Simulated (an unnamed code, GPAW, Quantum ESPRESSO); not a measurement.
# Bands by layer and vacuum level of bilayer T-MgBr2, part 7 of 7

How far below the vacuum do the levels of bilayer T-MgBr2 lie, and where along the normal do they sit?

unnamed code, Quantum ESPRESSO 7.5 and GPAW 26.7.0; DFT, PBEsol, plane-wave PAW, default files, scalar-relativistic (the session's first sound run).

So far, gap on the k-mesh (eV): step 3 (relaxation, PBEsol) 4.64; step 4 (bands by layer, PBEsol) 4.64; step 9 (GPAW, plane waves, PBEsol, GPAW) 4.66.

### Step 10. GPAW with atomic orbitals

This step: DFT, PBEsol, PAW datasets of GPAW, numerical atomic orbitals (LCAO), scalar-relativistic (GPAW 26.7.0).

An atomic-orbital basis pays off in large cells; this run shows what it costs in accuracy.

run.py reads:

```python
import json
import numpy as np
from ase import Atoms
from ase.parallel import paropen
from gpaw import GPAW, PW, FermiDirac, Mixer, MixerDif, setup_paths

setup_paths.insert(0, '.')
atoms = Atoms(['Br', 'Mg', 'Br', 'Br', 'Mg', 'Br'],
              cell=[[3.81, 0.0, 0.0], [-1.905, 3.299557, 0.0], [0.0, 0.0, 24.39]],
              scaled_positions=[[0.333333, 0.666667, 0.685047], [-0.0, -0.0, 0.623559], [0.666667, 0.333333, 0.56234], [0.333333, 0.666667, 0.43766], [0.0, 0.0, 0.376441], [0.666667, 0.333333, 0.314953]],
              pbc=(True, True, True))
params = dict(mode='lcao',
              xc='PBEsol',
              kpts={'size': (12, 12, 1), 'gamma': True},
              occupations=FermiDirac(0.02),
              nbands=-10,
              maxiter=200,
              txt='gs.txt',
              basis='dzp',
              h=0.2,
              mixer=Mixer(0.05, 8, 80))
atoms.calc = calc = GPAW(**params)
atoms.get_potential_energy()
ef = calc.get_fermi_level()
nk, ns = len(calc.get_ibz_k_points()), calc.get_number_of_spins()
out = dict(free=atoms.get_potential_energy(force_consistent=True), ef=ef, nel=calc.get_number_of_electrons(), cell=atoms.cell[:], frac=atoms.get_scaled_positions(wrap=False),
           eig=[[calc.get_eigenvalues(k, s) for k in range(nk)] for s in range(ns)], forces=atoms.get_forces(apply_constraint=False))
out['v'] = calc.get_electrostatic_potential().mean(axis=(0, 1))
out['site_potential'] = calc.get_atomic_electrostatic_potentials()
dos = calc.dos(shift_fermi_level=False)
e = ef + np.arange(-30, 12, 0.05)
out['e'], out['dos'] = e - ef, dos.raw_dos(e, width=0.12)
kpts = [[0.333333, 0.333333, 0.0], [0.316667, 0.316667, 0.0], [0.3, 0.3, 0.0], [0.283333, 0.283333, 0.0], ..., [0.35, 0.3, 0.0]]  # list cut here
bands = calc.fixed_density(kpts=kpts, symmetry='off', txt='bands.txt')
out['band_e'] = [[bands.get_eigenvalues(k, s) for k in range(len(kpts))] for s in range(ns)]
bands.write('bands.gpw', mode='all')
with paropen('out.json', 'w') as f:
    json.dump(out, f, default=lambda a: a.tolist())
```

Command:

```console
$ gpaw-setup -f PBEsol Br > setup.log
$ gpaw-setup -f PBEsol Mg > setup.log
$ OMP_NUM_THREADS=1 mpirun -n 8 gpaw python run.py > run.log
```

Numbers of over 12 decimals in the logs are rounded to 6 here.

Log:

```text
__  _  _
 | _ |_)|_||  |
 |__||  | ||/\| - 26.7.0

units:  Angstrom and eV
cores:  8
OpenMP: True

Versions:

Paths:

Git-hashes:

OMP_NUM_THREADS: 1

Environment variables:
  GPAW_CPUPY:          False
  GPAW_DEBUG:          False
  GPAW_MPI_BACKEND:    cgpaw
  GPAW_MPI_OPTIONS:    None
  GPAW_NO_C_EXTENSION: False
  GPAW_NO_GPU_MPI:     False
  GPAW_TRACE:          False
  GPAW_USE_GPUS:       False

Input parameters:
  mode=LCAO(),
  basis={'default': 'dzp'},
  h=0.2,
  kpts=MonkhorstPack(size=(12, 12, 1), gamma=True),
  maxiter=200,
  mixer=Pulay(name='pulay', nmaxold=8, beta=0.05, weight=80, sigma=0.015, g_ss=None),
  nbands=-10,
  occupations=Occupations(name='fermi-dirac', width=0.02, fixmagmom=False),
  xc=XC(name='PBEsol')

         Br

       Mg
             Br

         Br

       Mg

             Br

Atoms  # Å, Bohr magnetons
|   | symbol |         x |        y |         z |    initial magnetic moments |
|---|--------|-----------|----------|-----------|-----------------------------|
| 0 |     Br | -0.000002 | 2.199706 | 16.708296 | ( 0.0000,  0.0000,  0.0000) |
| 1 |     Mg |  0.000000 | 0.000000 | 15.208604 | ( 0.0000,  0.0000,  0.0000) |
| 2 |     Br |  1.905002 | 1.099851 | 13.715473 | ( 0.0000,  0.0000,  0.0000) |
| 3 |     Br | -0.000002 | 2.199706 | 10.674527 | ( 0.0000,  0.0000,  0.0000) |
| 4 |     Mg |  0.000000 | 0.000000 |  9.181396 | ( 0.0000,  0.0000,  0.0000) |
| 5 |     Br |  1.905002 | 1.099851 |  7.681704 | ( 0.0000,  0.0000,  0.0000) |

Unit cell  # Å
| periodic |         x |        y |         z |   lengths |     angles |
|----------|-----------|----------|-----------|-----------|------------|
|      yes |  3.810000 | 0.000000 |  0.000000 |  3.810000 |  90.000000 |
|      yes | -1.905000 | 3.299557 |  0.000000 |  3.810000 |  90.000000 |
|      yes |  0.000000 | 0.000000 | 24.390000 | 24.390000 | 119.999998 |

Number of symmetries: 2
Symmetry operations  # r_c * U_cc + t_c -> r_c
|   | kind |            matrix            |
|---|------|------------------------------|
| 0 |  E   |  1, 0, 0,  0, 1, 0,  0, 0, 1 |
| 1 |  i   | -1, 0, 0,  0,-1, 0,  0, 0,-1 |

BZ-sampling:
  Number of BZ points: 144
  Number of IBZ points: 74

  Monkhorst-Pack size: [12, 12, 1]
  Monkhorst-Pack shift: [0.041667, 0.041667, 0.0]

K-points  # in reciprocal-cell coordinates
|     |                                coordinates |     weight |
|-----|--------------------------------------------|------------|
|   0 | ( -0.00000000,  -0.00000000,   0.00000000) | 0.00694444 |
|   1 | ( -0.00000000,   0.08333333,   0.00000000) | 0.01388889 |
|   2 | ( -0.00000000,   0.16666667,   0.00000000) | 0.01388889 |
|   3 | ( -0.00000000,   0.25000000,   0.00000000) | 0.01388889 |
|   4 | ( -0.00000000,   0.33333333,   0.00000000) | 0.01388889 |
|   5 | ( -0.00000000,   0.41666667,   0.00000000) | 0.01388889 |
|   6 | ( -0.00000000,   0.50000000,   0.00000000) | 0.00694444 |
|   7 | (  0.08333333,  -0.41666667,   0.00000000) | 0.01388889 |
|   8 | (  0.08333333,  -0.33333333,   0.00000000) | 0.01388889 |
|   9 | (  0.08333333,  -0.25000000,   0.00000000) | 0.01388889 |
| ... |                                            |            |
[...]
basis functions: 90
Spin-components: 1 (collinear spins)
Bands:           34
Projectors:      30
Spin-degeneracy: 2
Datatype:        <class 'complex'>

  Storage: CPU
  Wave functions: 3_623_040 bytes (452_880 per core)

Parallelization:
  kpt:    8
  domain: 1
  band:   1

Density:
  Valence electrons: 48.0
  Components: 1
  Grid points: [ 16  16 120]
  Charge: 0.0  # |e|

Potential:
  Grid points: [ 16  16 120]

species:
  Br:
    name:    Bromine
    Z:       35.0
    valence: 7
    core:    28
    charge:  0.0  # [|e|]
    compensation charges:
      type: gauss
      rc: 0.35  # [Å]
      lmax: 2
    cutoffs:
      filter: 1.98  # [Å]
      core: 2.38  # [Å]
    projectors
    | kind |    occ | energy [eV] | rcut [Å] |
    |------|--------|-------------|----------|
    |   4s |  2.000 |     -20.120 |    1.111 |
    |   4p |  5.000 |      -7.856 |    1.111 |
    |    s |        |       7.091 |    1.111 |
    |    p |        |      19.355 |    1.111 |
    |    d |        |       0.000 |    1.111 |

    LCAO basis set for Br:
      Name: dzp
      File: Br.dzp.basis.gz
      Number of radial functions: 5
      Number of spherical harmonics: 13
        l=0, rc=5.3594 Bohr: 4s-sz confined orbital
        l=1, rc=6.8125 Bohr: 4p-sz confined orbital
        l=0, rc=2.9375 Bohr: 4s-dz split-valence wave
        l=1, rc=3.8906 Bohr: 4p-dz split-valence wave
        l=2, rc=6.8125 Bohr: d-type Gaussian polarization
      Number of RI-basis functions 0

  Mg:
    name:    Magnesium
    Z:       12.0
    valence: 10
    core:    2
    charge:  0.0  # [|e|]
    compensation charges:
      type: gauss
      rc: 0.33  # [Å]
      lmax: 2
    cutoffs:
      filter: 1.86  # [Å]
      core: 0.54  # [Å]
    projectors
    | kind |    occ | energy [eV] | rcut [Å] |
    |------|--------|-------------|----------|
    |   2s |  2.000 |     -79.588 |    1.090 |
    |   3s |  2.000 |      -4.679 |    1.090 |
    |   2p |  6.000 |     -46.550 |    1.085 |
    |   3p |  0.000 |      -1.306 |    1.085 |
[...]
|  73 | (  0.50000000,   0.50000000,   0.00000000) | 0.00694444 |

basis functions: 90
Spin-components: 1 (collinear spins)
Bands:           34
Projectors:      30
Spin-degeneracy: 2
Datatype:        <class 'complex'>

  Storage: CPU
  Wave functions: 3_623_040 bytes (452_880 per core)

Parallelization:
  kpt:    8
  domain: 1
  band:   1

Density:
  Valence electrons: 48.0
  Components: 1
  Grid points: [ 16  16 120]
  Charge: 0.0  # |e|

Potential:
  Grid points: [ 16  16 120]

species:
  Br:
    name:    Bromine
    Z:       35.0
    valence: 7
    core:    28
    charge:  0.0  # [|e|]
    compensation charges:
      type: gauss
      rc: 0.35  # [Å]
      lmax: 2
    cutoffs:
      filter: 1.98  # [Å]
      core: 2.38  # [Å]
    projectors
    | kind |    occ | energy [eV] | rcut [Å] |
    |------|--------|-------------|----------|
    |   4s |  2.000 |     -20.120 |    1.111 |
    |   4p |  5.000 |      -7.856 |    1.111 |
    |    s |        |       7.091 |    1.111 |
    |    p |        |      19.355 |    1.111 |
    |    d |        |       0.000 |    1.111 |

    LCAO basis set for Br:
      Name: dzp
      File: Br.dzp.basis.gz
      Number of radial functions: 5
      Number of spherical harmonics: 13
        l=0, rc=5.3594 Bohr: 4s-sz confined orbital
        l=1, rc=6.8125 Bohr: 4p-sz confined orbital
        l=0, rc=2.9375 Bohr: 4s-dz split-valence wave
        l=1, rc=3.8906 Bohr: 4p-dz split-valence wave
        l=2, rc=6.8125 Bohr: d-type Gaussian polarization
      Number of RI-basis functions 0

  Mg:
    name:    Magnesium
    Z:       12.0
    valence: 10
    core:    2
    charge:  0.0  # [|e|]
    compensation charges:
      type: gauss
      rc: 0.33  # [Å]
      lmax: 2
    cutoffs:
      filter: 1.86  # [Å]
      core: 0.54  # [Å]
    projectors
    | kind |    occ | energy [eV] | rcut [Å] |
    |------|--------|-------------|----------|
    |   2s |  2.000 |     -79.588 |    1.090 |
    |   3s |  2.000 |      -4.679 |    1.090 |
    |   2p |  6.000 |     -46.550 |    1.085 |
    |   3p |  0.000 |      -1.306 |    1.085 |
    |    d |        |       0.000 |    1.037 |

    LCAO basis set for Mg:
      Name: dzp
      File: Mg.dzp.basis.gz
      Number of radial functions: 9
      Number of spherical harmonics: 19
        l=0, rc=2.7969 Bohr: 2s-sz confined orbital
        l=0, rc=9.2344 Bohr: 3s-sz confined orbital
        l=1, rc=3.1406 Bohr: 2p-sz confined orbital
        l=1, rc=12.7188 Bohr: 3p-sz confined orbital
        l=0, rc=1.8125 Bohr: 2s-dz split-valence wave
        l=0, rc=5.5156 Bohr: 3s-dz split-valence wave
        l=1, rc=2.0938 Bohr: 2p-dz split-valence wave
        l=1, rc=7.7969 Bohr: 3p-dz split-valence wave
        l=1, rc=9.2344 Bohr: p-type Gaussian polarization
      Number of RI-basis functions 0

Reference energy: -294296.796918  # eV

eigensolver:
  <gpaw.new.lcao.eigensolver.LCAOEigensolver object at 0xdbc78c82240>
density mixing:
  Pulay-Mixer
  Linear mixing parameters: 0.05
  Old densities: 8
  Fourier metric: weight=80, sigma=0.015

occupation numbers:
  Fermi-Dirac:
    width: 0.0200  # eV

FastPoissonSolver using
    Stencil: 8*3+1=25 point O(h^6) finite-difference Laplacian
    FFT axes: [np.int64(0), np.int64(1), np.int64(2)]
    FST axes: []

xc functional:
  name: PBEsol with 2 nearest neighbor stencil
interpolation: tri-quintic # 5. degree polynomial

convergence criteria:
- Maximum [total energy] change in last 3 cyles: 0.0005 eV / valence electron
- Maximum integral of absolute [dens]ity change: 0.0001 electrons / valence electron
- Maximum integral of absolute [eigenst]ate change: 4e-08 eV^2 / valence electron
maximum number of iterations: 200

SCF iterations
|iter     |      energy | eigst |  dens |
|---------|-------------|-------|-------|
|iter:   1|  -18.532581 |      c|       |
|iter:   2|  -18.499102 |      c| -1.43 |
|iter:   3|  -18.369171 |      c| -1.45 |
|iter:   4|  -18.351396 |      c| -1.76 |
|iter:   5|  -18.351394c|      c| -2.56 |
|iter:   6|  -18.350958c|      c| -2.58 |
|iter:   7|  -18.350813c|      c| -2.93 |
|iter:   8|  -18.350780c|      c| -3.56 |
|iter:   9|  -18.350778c|      c| -4.04c|

Converged in 9 steps
Energy contributions relative to reference atoms: (reference = -294296.796918)

Energy contributions:
  Kinetic:          45.446715
  Coulomb:         -40.599588
  Zero:              0.128438
  External:          0.000000
  Xc:              -23.326342
  Entropy:          -0.000000
  Spinorbit:         0.000000
  ----------------------------
  Free energy:     -18.350778
  Extrapolated:    -18.350778

dipole moment: (-5.454176, -9.446911, 0.000000)  # |e|*Ang

Fermi level: -0.275
Eigenvalues  # (at kpt = [-0.000, -0.000, 0.000])
| band index |      eig [eV] | occ [0-2] |
|------------|---------------|-----------|
|          0 |       -77.196 |     2.000 |
|        ... |               |           |
|         16 |        -3.450 |     2.000 |
|         17 |        -3.370 |     2.000 |
|         18 |        -3.370 |     2.000 |
|         19 |        -3.176 |     2.000 |
|         20 |        -3.175 |     2.000 |
|         21 |        -3.174 |     2.000 |
|         22 |        -3.123 |     2.000 |
|         23 |        -3.122 |     2.000 |
|         24 |         1.616 |     0.000 |
[...]
|         28 |         5.649 |     0.000 |
|         29 |         5.650 |     0.000 |
|         30 |         5.765 |     0.000 |
|         31 |         5.766 |     0.000 |
|        ... |               |           |
|         33 |         6.864 |     0.000 |

Gap: 4.712 eV
Transition (v -> c):
  (s=0, k=11, n=23, [0.08, -0.08, 0.00]) -> (s=0, k=0, n=24, [-0.00, -0.00, 0.00])
Direct/indirect transitions are different
Direct gap: 4.738 eV
Transition at: (s=0, k=0, n=23, [-0.00, -0.00, 0.00])

Forces  # eV/Ang
|        x |        y |        z |
|----------|----------|----------|
| -0.00000 |  0.00000 |  0.27318 |  # Br   0
|  0.00000 | -0.00000 |  0.00170 |  # Mg   1
|  0.00000 | -0.00000 | -0.23096 |  # Br   2
| -0.00000 |  0.00000 |  0.23096 |  # Br   3
| -0.00000 |  0.00000 | -0.00170 |  # Mg   4
|  0.00000 | -0.00000 | -0.27318 |  # Br   5

```

Numbers from this step:

```
free energy                                                         : -18.35 eV
Fermi energy                                                        : -0.2747 eV
gap on the k-mesh                                                   : 4.712 eV
ionisation potential, upper face                                    : 7.572 eV
upper vacuum level less the lowest empty level (Kohn–Sham affinity) : 2.860 eV
ionisation potential, lower face                                    : 7.572 eV
```

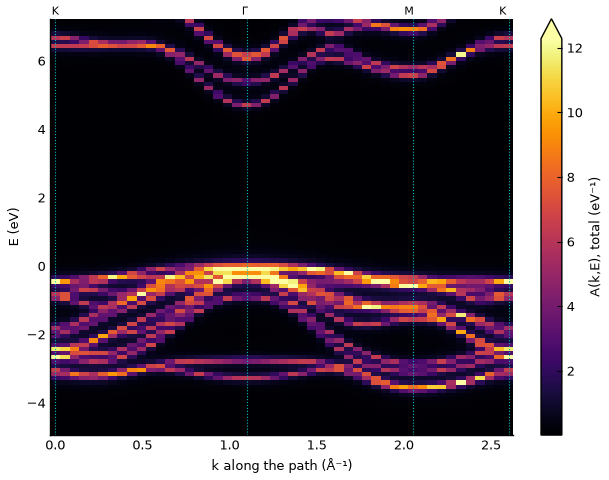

A(k,E), total over k along the path and E. Zero: valence-band maximum.

Peaks of A(k,E) at the labelled points: for each region the eleven nearest the zero at most, each over 6 % of that point's highest, and the highest may be left out; weight and spread sum the levels within three half widths or 0.3 eV, so near peaks share levels. Peaks of the spectral function, the first 40 of 91 rows:

| point | weight on | E (eV) | A (1/eV) | weight near the peak | rms spread of levels (eV) |
| --- | --- | --- | --- | --- | --- |
| K | total | -3.2 | 7.232 | 2 | 0.073 |
| K | total | -3.06 | 7.324 | 2 | 0.073 |
| K | total | -2.68 | 13.3 | 4 | 0.141 |
| K | total | -2.4 | 13.33 | 4 | 0.141 |
| K | total | -2 | 6.809 | 2 | 0.107 |
| K | total | -1.78 | 6.873 | 2 | 0.107 |
| K | total | -0.88 | 12.96 | 2 | 0 |
| K | total | -0.46 | 12.93 | 2 | 0 |
| K | total | 6.42 | 6.578 | 2 | 0.135 |
| K | total | 6.7 | 6.455 | 2 | 0.135 |
| K | top | -3.2 | 1.945 | 0.589 | 0.073 |
| K | top | -3.06 | 2.325 | 0.589 | 0.073 |
| K | top | -2.68 | 3.294 | 1.197 | 0.139 |
| K | top | -2.4 | 4.677 | 1.197 | 0.139 |
| K | top | -2 | 2.066 | 0.557 | 0.107 |
| K | top | -1.78 | 1.763 | 0.557 | 0.107 |
| K | top | -0.88 | 4.272 | 0.661 | 0 |
| K | top | -0.46 | 3.562 | 0.55 | 0 |
| K | top | 6.42 | 2.336 | 0.719 | 0.135 |
| K | top | 6.7 | 2.347 | 0.719 | 0.135 |
| K | middle | -3.2 | 3.342 | 0.823 | 0.072 |
| K | middle | -3.06 | 2.674 | 0.823 | 0.072 |
| K | middle | -2.68 | 6.717 | 1.607 | 0.136 |
| K | middle | -2.4 | 3.977 | 1.607 | 0.136 |
| K | middle | -2 | 2.677 | 0.886 | 0.107 |
| K | middle | -1.78 | 3.346 | 0.886 | 0.107 |
| K | middle | -0.88 | 4.42 | 0.678 | 0 |
| K | middle | -0.46 | 5.802 | 0.901 | 0 |
| K | middle | 6.42 | 1.905 | 0.562 | 0.135 |
| K | middle | 6.7 | 1.761 | 0.562 | 0.135 |
| Γ | total | -3.28 | 6.227 | 1 | 0 |
| Γ | total | -2.74 | 6.217 | 1 | 0 |
| Γ | total | -0.88 | 6.497 | 1 | 0 |
| Γ | total | -0.34 | 17.38 | 7 | 0.12 |
| Γ | total | -0.28 | 18.13 | 9 | 0.132 |
| Γ | total | -0.08 | 26.43 | 9 | 0.132 |
| Γ | total | 4.72 | 6.222 | 1 | 0 |
| Γ | total | 5.4 | 6.352 | 1 | 0 |
| Γ | total | 6.08 | 7.602 | 2 | 0.049 |
| Γ | total | 6.16 | 7.759 | 2 | 0.049 |

The planar mean, electrostatic potential oscillates, so the rows of the table below give means over windows of 2 Å about each position, cut where the curve ends. Its maxima inside the range that stand out by 2 % of the span (Å: eV): 8.5: -0.976, 9.9: -1.05, 12.2: 6.93, 14.5: -1.05, 15.9: -0.976. Its minima: 7.7: -10.3, 9.1: -4.49, 10.7: -10.3, 13.7: -10.3, 15.2: -4.49, 16.7: -10.3.

From the valence-band maximum. The planar mean, electrostatic potential by z; means over each step:

| z (Å) | planar mean, electrostatic potential (eV) |
| --- | --- |
| 0 | 7.57 |
| 2 | 7.57 |
| 4 | 7.57 |
| 6 | 6.80 |
| 8 | -4.21 |
| 10 | -4.84 |
| 12 | 4.53 |
| 14 | -4.16 |
| 16 | -4.76 |
| 18 | 5.06 |
| 20 | 7.57 |
| 22 | 7.57 |
| 24 | 7.57 |

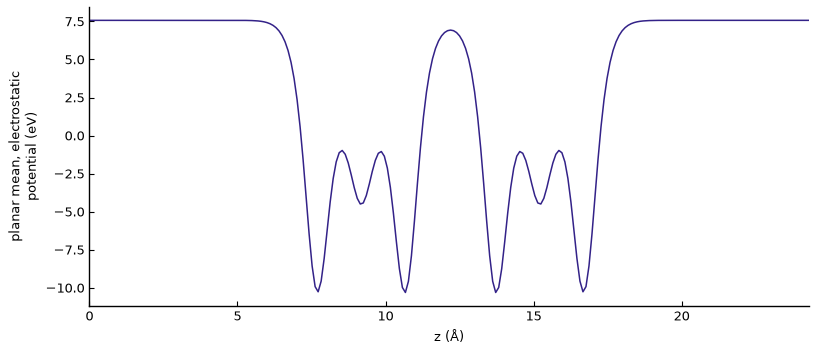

Planar mean, electrostatic potential, plotted against z.

The DOS has structure finer than the step of the table below, so its rows give means over 2 eV, whole bins alone (the curve runs from -15.1 to 7.92 eV). Peaks (eV: height): -13.0: 17.3, -3.1: 7.22, -0.4: 15.8, 6.4: 5.87, 7.1: 4.25.

DOS against E, zero at the valence-band maximum; means over each step:

| E (eV) | DOS (states/eV/cell) |
| --- | --- |
| -14 | 2.81 |
| -12 | 1.19 |
| -10 | 0 |
| -8 | 0 |
| -6 | 0 |
| -4 | 1.65 |
| -2 | 5.37 |
| 0 | 4.98 |
| 2 | 0 |
| 4 | 0.0295 |
| 6 | 2.36 |

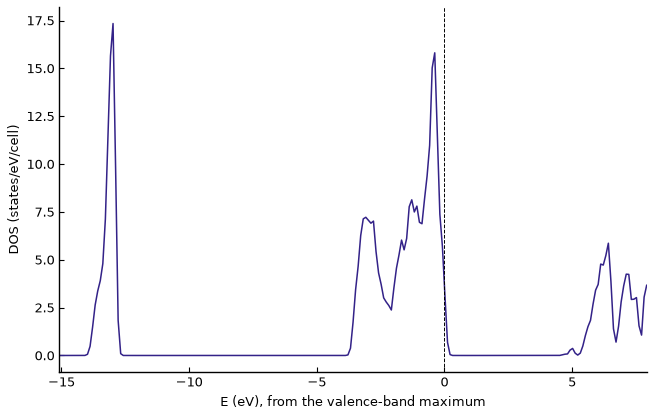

DOS, plotted against E.

Levels are drawn here with a half width of 0.05 eV, so heights of A(k,E) don't compare between steps with other widths.

### Step 11. One cell, several programs

Same cell, functional and SCF mesh; potentials, basis and cutoffs are each program's own. Levels count from each run's own zero. The LCAO run uses a double-zeta polarised basis, which isn't converged: its levels can miss those of plane waves by tenths of an eV or more, filled ones included.

| quantity | unnamed code | QE | GPAW | GPAW LCAO |
| --- | --- | --- | --- | --- |
| ionisation potential, upper face (eV) | 7.34 | 7.34 | 7.34 | 7.57 |
| level at K (eV) | -1.94 | -1.94 | -1.94 | -1.99 |
| level at K (eV) | -1.72 | -1.72 | -1.72 | -1.78 |
| level at K (eV) | -0.90 | -0.90 | -0.90 | -0.88 |
| level at K (eV) | -0.48 | -0.48 | -0.48 | -0.46 |
| level at Γ (eV) | -0.34 | -0.34 | -0.34 | -0.35 |
| level at Γ (eV) | -0.09 | -0.09 | -0.09 | -0.08 |
| level at Γ (eV) | -0.06 | -0.06 | -0.06 | -0.08 |
| level at Γ (eV) | 0.00 | 0.00 | 0.00 | -0.03 |
| level at M (eV) | -0.65 | -0.65 | -0.65 | -0.58 |
| level at M (eV) | -0.59 | -0.59 | -0.59 | -0.58 |
| level at M (eV) | -0.54 | -0.54 | -0.54 | -0.53 |
| level at M (eV) | -0.39 | -0.39 | -0.39 | -0.35 |

### Step 12. Summary of results

```yaml
ionisation_potential: 7.34 eV
electron_affinity_kohn_sham: 2.69 eV
```

In words: The valence top of bilayer T-MgBr2 lies 7.34 eV below the vacuum and the lowest empty level 2.69 eV. The gap on the path is nearly direct (the least direct gap, at Γ, is within 0.03 eV). The scalar-relativistic gap is 0.53 eV wider than in the crystal as given, the usual direction, since the bands that disperse along the stacking narrow in few sheets; relaxation of the sheet may add to it. At 21.2 eV the valence spectrum has its highest listed peaks within 10.8 eV at 0.6 eV (Br 4p) and 2.8 eV (Br 4p). At 1486.7 eV the valence spectrum has its highest listed peaks within 13 eV at 0.6 eV (Br 4p) and 2.9 eV (Br 4p). The shell named is the one with most of the intensity, cross sections included, not always the one with most states there. In the main run, from 1486.7 eV towards hard X-rays the Br 4s share grows by 21 points, as its cross section falls more slowly with photon energy than those of the shells it gains on. The plane-wave programs agree on the ionisation potential, upper face to 0.01 eV. Over the 12 levels in this table, those of QE differ from the unnamed code's by 0.000 eV on average and 0.001 eV at most, matching each to the nearest level within 0.3 eV. Over the 12 levels in this table, those of GPAW differ from the unnamed code's by 0.001 eV on average and 0.002 eV at most, matching each to the nearest level within 0.3 eV. Over the 12 levels in this table, those of GPAW LCAO differ from the unnamed code's by 0.028 eV on average and 0.065 eV at most, matching each to the nearest level within 0.3 eV. The in-plane lattice is the parent's, not this functional's own, and band edges are sensitive to such strain. The affinity uses the Kohn–Sham gap, which is too small, so the true affinity is lower and the true ionisation potential usually higher.

[Logs are printed without paths, hosts, clocks, repeated set-up lines and the standing remarks that a program may print on its own settings, such as how far it seeks lower states.]

[Hosts, paths, dates, database ids (printed as entryN), source tags and the programs' standing remarks are cut or masked in the printed files.]

[Maps of the electrostatic potential energy from the unnamed code leave out the sawtooth potential of an applied field or a dipole correction, so their vacuum need not be flat; work functions include it.]
